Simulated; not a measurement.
# The substitutional impurity Nb_Be in BeH2 (Ibam) at charge +1

Aim: the structure, spin and electronic states of Nb_Be in BeH2 (Ibam) with charge +1. The model is a cell of 72 host atoms with 1 Be taken out and 1 Nb put in.

Calculated with an electronic-structure code; plane-wave PAW DFT, PBEsol; relaxation and single points of a defect supercell at fixed charge in a uniform background.

**1. The starting structure**

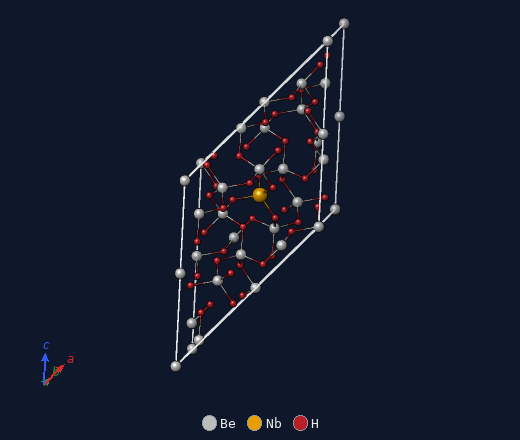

Start, viewed slightly off an axis; beryllium light grey, niobium orange, hydrogen red. Bonds to atoms that aren't drawn are left out. Some periodic images of atoms are drawn too.

The cell holds 72 atoms: 23 Be, 1 Nb and 48 H. Its edges and angles: a = 11.555 Å, b = 8.530 Å, c = 9.625 Å, α = 78.8°, β = 46.4°, γ = 54.8°. It derives from BeH2 (space group Ibam). Nearest the centre at fractional (0.125, 0.625, 0.875): Nb5 at 0.00 Å, H28 at 1.44 Å, H33 at 1.44 Å, H65 at 1.44 Å, H37 at 1.44 Å, Be13 at 2.44 Å, Be10 at 2.44 Å, Be20 at 2.44 Å. The cell carries charge +1.

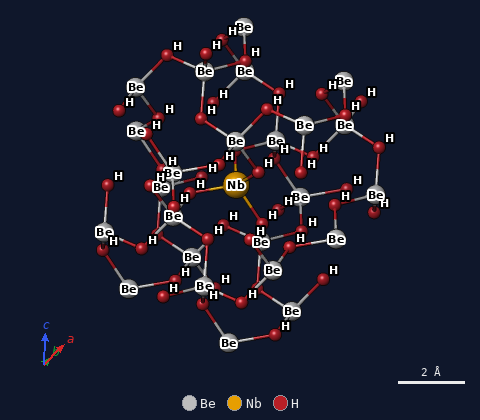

The atoms within 5 Å of the centre.

Known beforehand: the electronic dielectric constant, (3.63, 3.74, 3.59), and the static one, (4.37, 5.16, 5.26), from a response run on this crystal (DFPT, PBEsol) at that run's own cell.

The cell's shortest repeat is 8.0 Å.

The total moment is held at 2 μB.

**2. Geometry, PBEsol**

Each atom starts 0.05 Å or so off its site in a random direction: a symmetric start keeps its symmetry, and would miss off-centre moves and Jahn–Teller distortions. Forces are taken at one point at (¼, ¼, ¼). The cell holds 1 electron fewer than the neutral one, with a uniform background that keeps it neutral on the whole. The moment is locked at 2 μB to get this spin state; other moments, where tried, are runs of their own.

Contents of qp1_M2.relax/input.yaml:

```yaml
crystal:
  lattice:
    - [0.0, 8.75735955, 7.53777216]
    - [3.99332615, 0.0, 7.53777216]
    - [3.99332615, 8.75735955, 0.0]
  atoms:
    - { symbol: Be, position: [0.125, 0.625, 0.375] }
    - { symbol: Be, position: [0.375, 0.875, 0.625] }
    - { symbol: Be, position: [0.625, 0.125, 0.875] }
    - { symbol: Be, position: [0.875, 0.375, 0.125] }
    - { symbol: Nb, position: [0.125, 0.625, 0.875], spin: 2.0 }
    - { symbol: Be, position: [0.375, 0.875, 0.125] }
    - { symbol: Be, position: [0.625, 0.125, 0.375] }
    - { symbol: Be, position: [0.875, 0.375, 0.625] }
    - { symbol: Be, position: [0.02468412, 0.47531588, 0.64340939] }
    - { symbol: Be, position: [0.27468412, 0.72531588, 0.89340939] }
    - { symbol: Be, position: [0.52468412, 0.97531588, 0.14340939] }
    - { symbol: Be, position: [0.77468412, 0.22531588, 0.39340939] }
    - { symbol: Be, position: [0.14340939, 0.35659061, 0.02468412] }
    - { symbol: Be, position: [0.39340939, 0.60659061, 0.27468412] }
    - { symbol: Be, position: [0.64340939, 0.85659061, 0.52468412] }
    - { symbol: Be, position: [0.89340939, 0.10659061, 0.77468412] }
    - { symbol: Be, position: [0.10659061, 0.89340939, 0.22531588] }
    - { symbol: Be, position: [0.35659061, 0.14340939, 0.47531588] }
    - { symbol: Be, position: [0.60659061, 0.39340939, 0.72531588] }
    - { symbol: Be, position: [0.85659061, 0.64340939, 0.97531588] }
    - { symbol: Be, position: [0.22531588, 0.77468412, 0.60659061] }
    - { symbol: Be, position: [0.47531588, 0.02468412, 0.85659061] }
    - { symbol: Be, position: [0.72531588, 0.27468412, 0.10659061] }
    - { symbol: Be, position: [0.97531588, 0.52468412, 0.35659061] }
    - { symbol: H, position: [0.16190418, 0.99209117, 0.24854513] }
    - { symbol: H, position: [0.41190418, 0.24209117, 0.49854513] }
    - { symbol: H, position: [0.66190418, 0.49209117, 0.74854513] }
    - { symbol: H, position: [0.91190418, 0.74209117, 0.99854513] }
    - { symbol: H, position: [0.00790883, 0.83809582, 0.40254049] }
    - { symbol: H, position: [0.25790883, 0.08809582, 0.65254049] }
    - { symbol: H, position: [0.50790883, 0.33809582, 0.90254049] }
    - { symbol: H, position: [0.75790883, 0.58809582, 0.15254049] }
    - { symbol: H, position: [0.24854513, 0.59745951, 0.66190418] }
    - { symbol: H, position: [0.49854513, 0.84745951, 0.91190418] }
    - { symbol: H, position: [0.74854513, 0.09745951, 0.16190418] }
    - { symbol: H, position: [0.99854513, 0.34745951, 0.41190418] }
    - { symbol: H, position: [0.09745951, 0.74854513, 0.99209117] }
    - { symbol: H, position: [0.34745951, 0.99854513, 0.24209117] }
    - { symbol: H, position: [0.59745951, 0.24854513, 0.49209117] }
    - { symbol: H, position: [0.84745951, 0.49854513, 0.74209117] }
    - { symbol: H, position: [0.21958051, 0.78041949, 0.46069034] }
    - { symbol: H, position: [0.46958051, 0.03041949, 0.71069034] }
    - { symbol: H, position: [0.71958051, 0.28041949, 0.96069034] }
    - { symbol: H, position: [0.96958051, 0.53041949, 0.21069034] }
    - { symbol: H, position: [0.21069034, 0.28930966, 0.46958051] }
    - { symbol: H, position: [0.46069034, 0.53930966, 0.71958051] }
    - { symbol: H, position: [0.71069034, 0.78930966, 0.96958051] }
    - { symbol: H, position: [0.96069034, 0.03930966, 0.21958051] }
    - { symbol: H, position: [0.03041949, 0.46958051, 0.78930966] }
    - { symbol: H, position: [0.28041949, 0.71958051, 0.03930966] }
    - { symbol: H, position: [0.53041949, 0.96958051, 0.28930966] }
    - { symbol: H, position: [0.78041949, 0.21958051, 0.53930966] }
    - { symbol: H, position: [0.03930966, 0.96069034, 0.78041949] }
    - { symbol: H, position: [0.28930966, 0.21069034, 0.03041949] }
    - { symbol: H, position: [0.53930966, 0.46069034, 0.28041949] }
    - { symbol: H, position: [0.78930966, 0.71069034, 0.53041949] }
    - { symbol: H, position: [0.15254049, 0.50145487, 0.25790883] }
    - { symbol: H, position: [0.40254049, 0.75145487, 0.50790883] }
    - { symbol: H, position: [0.65254049, 0.00145487, 0.75790883] }
    - { symbol: H, position: [0.90254049, 0.25145487, 0.00790883] }
    - { symbol: H, position: [0.00145487, 0.65254049, 0.58809582] }
    - { symbol: H, position: [0.25145487, 0.90254049, 0.83809582] }
    - { symbol: H, position: [0.50145487, 0.15254049, 0.08809582] }
    - { symbol: H, position: [0.75145487, 0.40254049, 0.33809582] }
    - { symbol: H, position: [0.24209117, 0.41190418, 0.84745951] }
    - { symbol: H, position: [0.49209117, 0.66190418, 0.09745951] }
    - { symbol: H, position: [0.74209117, 0.91190418, 0.34745951] }
    - { symbol: H, position: [0.99209117, 0.16190418, 0.59745951] }
    - { symbol: H, position: [0.08809582, 0.25790883, 0.00145487] }
    - { symbol: H, position: [0.33809582, 0.50790883, 0.25145487] }
    - { symbol: H, position: [0.58809582, 0.75790883, 0.50145487] }
    - { symbol: H, position: [0.83809582, 0.00790883, 0.75145487] }
  host:
    repeats: [1, 1, 1]
    atoms:
      - { symbol: Be, position: [0.125, 0.625, 0.375] }
      - { symbol: Be, position: [0.375, 0.875, 0.625] }
      # ... 70 more atoms of the perfect host
total_charge: 1
basis:
  ecutwfc: 420
  xc_grid: 2
hamiltonian:
  xc: pbesol
kpoints:
  mp_grid: { grid: [1, 1, 1], shift: [0.25, 0.25, 0.25] }
magnetization:
  spin_polarized: true
  initial_magnetization: 2
  spin_locking: { lock_magnetization: hard }
scf:
  occupations: { method: fixed }
  max_iter: 100
output:
  forces: true
  charged_corrections:
    epsilon: [3.63, 3.74, 3.59]
    static_epsilon: [4.37, 5.16, 5.26]
    defect_position: [0.125, 0.625, 0.875]
relax:
  f_tol: 0.02
  max_steps: 80
  random_displacement: { amplitude: 0.05, seed: 7747 }
checkpoint:
  write: "../qp1_M2.relax.run"
  compress: false
  write_wavefunctions: true
  write_every: 100000
```

Launch:

```
dft run input.yaml --threads 4 --pin off --max-ram 7536MiB --backend cpu --events-out ev --progress --plain --runs-dir out
```

Numbers of over 12 decimals in the logs are rounded to 6 here.

Output:

```text
[... repeated set-up lines and file paths are left out, and long positions are rounded to six places ...]
Engine: dft, aarch64-unknown-linux-gnu
Pseudopotentials: kind: paw
Pseudopotential: Be, paw, valence charge 2, recommended cutoff 420 eV (normal), Be.paw
Pseudopotential: Nb, paw, valence charge 13, recommended cutoff 420 eV (normal), Nb.paw
Pseudopotential: H, paw, valence charge 1, recommended cutoff 420 eV (normal), H.paw
Functional definition: PBEsol
  exchange = pbesol_x
  correlation = pbesol_c
Crystal: 72 atoms, lattice volume = 527.207 Å³
Basis set: ecut = 420 eV, 10305 PW (Γ), exchange–correlation on 160×120×144 points (8 copies of the dense FFT grid, shifted against one another)
Bands: 126, of which v1, the nominal top of the filled ones, is band 53 counted from 1 (52 counted from 0)
Symmetry: 1 space group operations
k-points: 1
Non-local potential: Be, projectors of the file, l = 0: 2, l = 1: 2, l = 2: 1
Non-local potential: Nb, projectors of the file, l = 0: 3, l = 1: 2, l = 2: 2, l = 3: 1
Non-local potential: H, projectors of the file, l = 0: 2, l = 1: 1
PAW form: soft (Blöchl's): semilocal exchange-correlation on the pseudo side does not see the compensation charge
PAW frozen core: Be, regenerated for the run's functional, and the local potential with it (the file was generated under x = pbe(κ = 0.804, μ = 0.219515), c = pbe(β = 0.066725))
PAW frozen core: Nb, regenerated for the run's functional, and the local potential with it (the file was generated under x = pbe(κ = 0.804, μ = 0.219515), c = pbe(β = 0.066725))
PAW one-centre angular grid: Be, 110 points (default); XC on 64 Gauss nodes
PAW one-centre angular grid: Nb, 590 points (default); XC on 64 Gauss nodes
PAW one-centre angular grid: H, 110 points (default); XC on 64 Gauss nodes
Initial density: superposition of atomic densities (chi_scale 0.1, normalization cell, long waves kept (reshape's long-wave potential 0.03 eV rms))
Starting moments: Σ|m| = 2 μB on 1 of 72 sites
Initial wavefunctions: pseudopotential atomic-orbital guess
Functional: x = pbesol(κ = 0.804, μ = 0.123457), c = pbesol(β = 0.046)
SCF iter   1: F=—  HF=-7332.984735 eV  |F-HF|=—  |Δ(HF+E_count)|=         —  Δρ=4.77e-2 (↑4.77e-2 ↓4.66e-2)  dr2=3.76e1  dr2_m=6.33e-1  M=2.000 μB ∫|m|=2.049 μB  β_m=0.30  ethr=3.10e-3  ⟨swp⟩=5.5  Hψ=952  notcnv=0  defer=140
preconditioner: auto → Resta (q_TF=auto, 2.088 Å⁻¹)  ε∞=2.6  [insulator: Δε(μ)=1.362 eV  Ē_g=12.466 eV  n_scr=78 (ndim 8)  ℏωp=16.0 eV  f_vac=0.000  ε∞_Penn≈2.6]
spin=Collinear: Resta preconditioning applied to the charge; magnetization (m = ρ↑ − ρ↓) channel mixes plain (no charge-response kernel on spin).
SCF iter   2: F=—  HF=-7326.423647 eV  |F-HF|=—  |Δ(HF+E_count)|=    6.56e0  Δρ=3.26e-2 (↑3.26e-2 ↓3.25e-2)  dr2=1.85e1  dr2_m=3.09e-1  M=2.000 μB ∫|m|=2.061 μB  β_m=0.64  ethr=3.10e-3  ⟨swp⟩=3.0  Hψ=372  notcnv=0  defer=142
SCF iter   3: F=—  HF=-7320.273175 eV  |F-HF|=—  |Δ(HF+E_count)|=    6.15e0  Δρ=4.33e-3 (↑4.33e-3 ↓2.55e-3)  dr2=3.66e-1  dr2_m=9.26e-3  M=2.000 μB ∫|m|=2.089 μB  β_m=0.59  ethr=3.10e-3  ⟨swp⟩=2.0  Hψ=301  notcnv=0  defer=138
SCF iter   4: F=—  HF=-7320.239106 eV  |F-HF|=—  |Δ(HF+E_count)|=   3.41e-2  Δρ=1.59e-3 (↑1.57e-3 ↓1.59e-3)  dr2=3.58e-2  dr2_m=4.17e-4  M=2.000 μB ∫|m|=2.095 μB  β_m=0.79  ethr=3.45e-4  ⟨swp⟩=3.0  Hψ=306  notcnv=0  defer=142
SCF iter   5: F=—  HF=-7320.264921 eV  |F-HF|=—  |Δ(HF+E_count)|=   2.58e-2  Δρ=3.36e-4 (↑3.36e-4 ↓3.11e-4)  dr2=3.05e-3  dr2_m=9.27e-6  M=2.000 μB ∫|m|=2.095 μB  β_m=0.80  ethr=3.38e-5  ⟨swp⟩=2.0  Hψ=293  notcnv=0  defer=142
SCF iter   6: F=—  HF=-7320.265571 eV  |F-HF|=—  |Δ(HF+E_count)|=   6.50e-4  Δρ=6.79e-5 (↑5.82e-5 ↓6.79e-5)  dr2=8.48e-5  dr2_m=1.41e-6  M=2.000 μB ∫|m|=2.096 μB  β_m=0.90  ethr=2.88e-6  ⟨swp⟩=2.0  Hψ=265  notcnv=0  defer=142
SCF iter   7: F=—  HF=-7320.265722 eV  |F-HF|=—  |Δ(HF+E_count)|=   1.51e-4  Δρ=1.86e-5 (↑1.86e-5 ↓1.48e-5)  dr2=9.90e-6  dr2_m=1.79e-7  M=2.000 μB ∫|m|=2.096 μB  β_m=0.85  ethr=9.43e-9  ⟨swp⟩=4.5  Hψ=572  notcnv=0
SCF iter   8: F=-7320.265725 eV  HF=-7320.265724 eV  |F-HF|=1.10e-7  |Δ(HF+E_count)|=   2.24e-6  Δρ=4.45e-6 (↑4.45e-6 ↓3.77e-6)  dr2=4.26e-7  dr2_m=6.34e-9  M=2.000 μB ∫|m|=2.096 μB  ethr=9.34e-9  ⟨swp⟩=4.0  Hψ=516  notcnv=0
SCF 1 converged in 8 iterations: F = -7320.265725 eV  dr2 = 4.26e-7
  greatest PAW one-centre occupation: 0.998 electrons in one spin orbital (limit 2), on the Nb atom at site 4 (counted from 0), in its partial waves of l = 0
relax step   1: F+E_penalty+E_count = -7320.26572455 eV  Δ(F+E_penalty+E_count) = +0.000e0 eV  max|allowed force component| = 6.831e0 eV/Å  Δτ_max = 0.0000 Å  (8 SCF iters, dr2 threshold 1.00e-5 eV, accepted)
[... the SCF cycles and remarks between the steps are left out from here to the last step ...]
relax step   2: F+E_penalty+E_count = -7325.07892927 eV  Δ(F+E_penalty+E_count) = -4.813e0 eV  max|allowed force component| = 2.316e0 eV/Å  Δτ_max = 0.1949 Å  (6 SCF iters, dr2 threshold 1.00e-4 eV, accepted)
relax step   3: F+E_penalty+E_count = -7326.81267405 eV  Δ(F+E_penalty+E_count) = -1.734e0 eV  max|allowed force component| = 3.917e-1 eV/Å  Δτ_max = 0.1946 Å  (5 SCF iters, dr2 threshold 1.00e-4 eV, accepted)
relax step   4: F+E_penalty+E_count = -7326.96296621 eV  Δ(F+E_penalty+E_count) = -1.503e-1 eV  max|allowed force component| = 1.356e-1 eV/Å  Δτ_max = 0.2000 Å  (6 SCF iters, dr2 threshold 9.59e-6 eV, accepted)
relax step   5: F+E_penalty+E_count = -7326.96273441 eV  Δ(F+E_penalty+E_count) = +2.318e-4 eV  max|allowed force component| = 1.973e-1 eV/Å  Δτ_max = 0.1106 Å  (7 SCF iters, dr2 threshold 1.15e-6 eV, rejected (line search))
relax step   6: F+E_penalty+E_count = -7326.98390353 eV  Δ(F+E_penalty+E_count) = -2.094e-2 eV  max|allowed force component| = 5.163e-2 eV/Å  Δτ_max = 0.0538 Å  (7 SCF iters, accepted)
SCF iter   1: F=—  HF=-7326.985524 eV  |F-HF|=—  |Δ(HF+E_count)|=         —  Δρ=6.49e-4 (↑6.49e-4 ↓5.73e-4)  dr2=3.94e-3  dr2_m=5.71e-4  M=2.000 μB ∫|m|=2.167 μB  β_m=0.30  ethr=4.29e-5  ⟨swp⟩=5.0  Hψ=449  notcnv=0  defer=142
SCF iter   2: F=—  HF=-7326.985193 eV  |F-HF|=—  |Δ(HF+E_count)|=   3.31e-4  Δρ=4.60e-4 (↑4.60e-4 ↓4.13e-4)  dr2=1.81e-3  dr2_m=3.07e-4  M=2.000 μB ∫|m|=2.167 μB  β_m=0.63  ethr=3.72e-6  ⟨swp⟩=1.0  Hψ=268  notcnv=0  defer=141
SCF iter   3: F=—  HF=-7326.985038 eV  |F-HF|=—  |Δ(HF+E_count)|=   1.55e-4  Δρ=6.10e-5 (↑6.10e-5 ↓4.90e-5)  dr2=8.95e-5  dr2_m=4.87e-6  M=2.000 μB ∫|m|=2.167 μB  β_m=0.58  ethr=1.71e-6  ⟨swp⟩=2.0  Hψ=225  notcnv=0  defer=139
SCF iter   4: F=—  HF=-7326.985037 eV  |F-HF|=—  |Δ(HF+E_count)|=   1.54e-6  Δρ=2.02e-5 (↑2.02e-5 ↓1.69e-5)  dr2=4.73e-6  dr2_m=9.11e-7  M=2.000 μB ∫|m|=2.167 μB  β_m=0.68  ethr=8.45e-8  ⟨swp⟩=2.0  Hψ=220  notcnv=0  defer=135
SCF iter   5: F=—  HF=-7326.985037 eV  |F-HF|=—  |Δ(HF+E_count)|=   5.19e-7  Δρ=4.27e-6 (↑4.27e-6 ↓3.34e-6)  dr2=1.52e-7  dr2_m=3.64e-8  M=2.000 μB ∫|m|=2.167 μB  β_m=0.77  ethr=4.46e-9  ⟨swp⟩=2.0  Hψ=222  notcnv=0  defer=135
SCF iter   6: F=-7326.985037 eV  HF=-7326.985037 eV  |F-HF|=9.42e-9  |Δ(HF+E_count)|=   1.14e-7  Δρ=9.21e-7 (↑9.21e-7 ↓8.64e-7)  dr2=1.19e-8  dr2_m=1.46e-9  M=2.000 μB ∫|m|=2.167 μB  ethr=9.43e-11  ⟨swp⟩=3.5  Hψ=474  notcnv=0
SCF 7 converged in 6 iterations: F = -7326.985037 eV  dr2 = 1.19e-8
relax step   7: F+E_penalty+E_count = -7326.98503732 eV  Δ(F+E_penalty+E_count) = -1.134e-3 eV  max|allowed force component| = 1.188e-2 eV/Å  Δτ_max = 0.0140 Å  (6 SCF iters, accepted)
NSCF: frozen V_eff on 1 k-points
the band table was solved once a step of the walk had ended and its energy, with any forces and stress, was formed, with the checks that follow a solve (1672 applications of the Hamiltonian). They found nothing against the state; [...]
SCF converged after 6 iterations
Stability checked in part: among states of this total moment the steps that led to this state did not find it unstable. No probe was made; neither looks for a lower state of another moment (fixed_total_moment; see scf.lower_state_search)
Magnetization: 2.0000 μB (54.0000 up, 52.0000 down)
Absolute magnetization: 2.1681 μB (∫|ρ↑−ρ↓|, with the PAW one-centre terms)
Spin contamination: 0.0092 ħ² per cell (⟨S²⟩ above its minimum at these occupations)
Per-site moments (μB) at R_I (Å): [(0.000251095, 0.590299), (0.00052745, 0.590158), (9.048637113709054e-5, 0.590236), [... 69 left out ...]
Free energy (F): -7326.985037 eV
Harris-Foulkes:  -7326.985037 eV  (|F-HF|=9.42e-9)
Internal energy: -7326.985037 eV  (E = F + TS)
E sigma→0 (E₀):  -7326.985037 eV
Fermi energy:    1.783044 (↑ 1.783044, ↓ -0.494714) eV
--- Per-component energies (eV) ---
  E_band       = -554.344237
  E_kinetic    = 1496.465858
  E_local      = -2679.987517  (includes V_loc(G=0)·N_el)
  E_nonlocal   = 301.054364
  E_hartree    = 857.249045
  E_xc         = -1028.194601
  E_vxc        = -1215.117466  (∫ρ·V_xc dr)
  E_paw        = -4358.507412  (= ΣΔE_a)
  E_vpaw       = -171.197463  (= ΣTr[D̂ρ^β])
  E_aug_tail   = -0.060556  (compensation charges beyond the density's cutoff)
  E_ewald      = -1915.412147
  E_core_change = 0.407930  (= ΣΔE_core)
  E_smearing   = -0.000000  (= −TS)
  E_closure    = 0.000000  (closes the sum)
  E_deformation_potential = 9.718911  (in the stress; not in F)
  Σ components = -7326.985037   (vs F -7326.985037, Δ=0.00e0)
--- Forces (eV/Å), atoms counted from 1 ---
  atom   1  Be     0.00154943     0.00092781    -0.00369664
  atom   2  Be    -0.00174024    -0.00570775    -0.00395264
  [... 2 atoms left out ...]
  atom   5  Nb     0.00256559     0.00229637    -0.01122995
  [... 4 atoms left out ...]
  atom  10  Be     0.01130969     0.00014052     0.00326093
  [... 2 atoms left out ...]
  atom  13  Be    -0.00544406    -0.00337281    -0.00181110
  [... 6 atoms left out ...]
  atom  20  Be    -0.00230099     0.00024230     0.00523511
  atom  21  Be     0.00034262     0.00084712    -0.00526577
  [... 6 atoms left out ...]
  atom  28  H      0.00755678    -0.00181720    -0.00799389
  [... 4 atoms left out ...]
  atom  33  H     -0.01187568    -0.00332612     0.01123919
  [... 3 atoms left out ...]
  atom  37  H     -0.00400015     0.00087146     0.00081162
  [... 6 atoms left out ...]
  atom  44  H      0.00389427    -0.00254231     0.00652956
  [... 20 atoms left out ...]
  atom  65  H     -0.00282952     0.00372661     0.00328210
  [... 7 atoms left out ...]
  max |Σ_I F_I| component: 2.97e-5 eV/Å
--- Charged-cell corrections in eV (Makov–Payne, q = +1.000 e, ε = [4.370, 5.160, 5.260]) ---
  F (periodic)     = -7326.985037  (uncorrected; the corrections below are reported, never added to it)
  E_corr1          = +0.519439  (monopole, q²α_M/2ε̄L, of the cell on which ε is isotropic)
  F Makov-Payne    = -7326.465598  (F + E_corr1; no measured alignment; for a localised charge, not one spread in a band: unchecked)
  no potential alignment in this run, which stands beside a crystal: run the host's input off dft write-host-input, and read the two finished runs by dft place-levels (neither reads a slab, a wire or a sheet, whose cell leaves a vacuum)
--- Band table (eV) ---
  k-point 0 ↑: bands = ["-53.4329", "-29.6846", "-29.6301", "-29.5976", [... 118 left out ...] "12.8273", "12.9583", "13.0212", "13.1143"]
  k-point 0 ↓: bands = ["-52.5951", "-28.7472", "-28.6597", "-28.6390", [... 118 left out ...] "12.9101", "13.0215", "13.0653", "13.1775"]
--- Relaxed structure (7 steps of the walk, 6 accepted, 0 SCFs on fresh bases) ---
  F+E_penalty+E_count = -7326.98503732 eV   max|allowed force component| = 1.188e-2 eV/Å
  atoms:
    - { symbol: Be, position: [0.126925, 0.628451, 0.371954] }
    - { symbol: Be, position: [0.380986, 0.878201, 0.618224] }
    [... 2 atoms left out ...]
    - { symbol: Nb, position: [0.123718, 0.626050, 0.874743] }
    [... 4 atoms left out ...]
    - { symbol: Be, position: [0.272497, 0.745347, 0.904374] }
    [... 2 atoms left out ...]
    - { symbol: Be, position: [0.155965, 0.326046, 0.020285] }
    [... 6 atoms left out ...]
    - { symbol: Be, position: [0.824742, 0.659349, 0.999065] }
    - { symbol: Be, position: [0.248150, 0.767545, 0.575277] }
    [... 6 atoms left out ...]
    - { symbol: H, position: [0.849798, 0.784317, 1.043571] }
    [... 4 atoms left out ...]
    - { symbol: H, position: [0.292232, 0.573256, 0.600990] }
    [... 3 atoms left out ...]
    - { symbol: H, position: [0.078123, 0.791479, 1.028363] }
    [... 6 atoms left out ...]
    - { symbol: H, position: [1.007520, 0.535046, 0.165869] }
    [... 20 atoms left out ...]
    - { symbol: H, position: [0.277966, 0.351998, 0.826457] }
    [... 7 atoms left out ...]
```

It took 41 s on 4 threads of Arm Neoverse V1, shared host; peak memory 1.1 GiB; 2.6 min of CPU time.

(Continued in part 2 of 2.)

[Logs are printed without paths, hosts, clocks, repeated set-up lines and the standing remarks that a program may print on its own settings, such as how far it seeks lower states.]

[Hosts, paths, dates, database ids (printed as entryN), source tags and the programs' standing remarks are cut or masked in the printed files.]

[A defect's name tells the site on which it was built; relaxed atoms can leave that site.]

[For some hosts the program warned that the k-mesh of the response run may be too coarse for force constants and the static dielectric constant; such warnings are not shown here.]
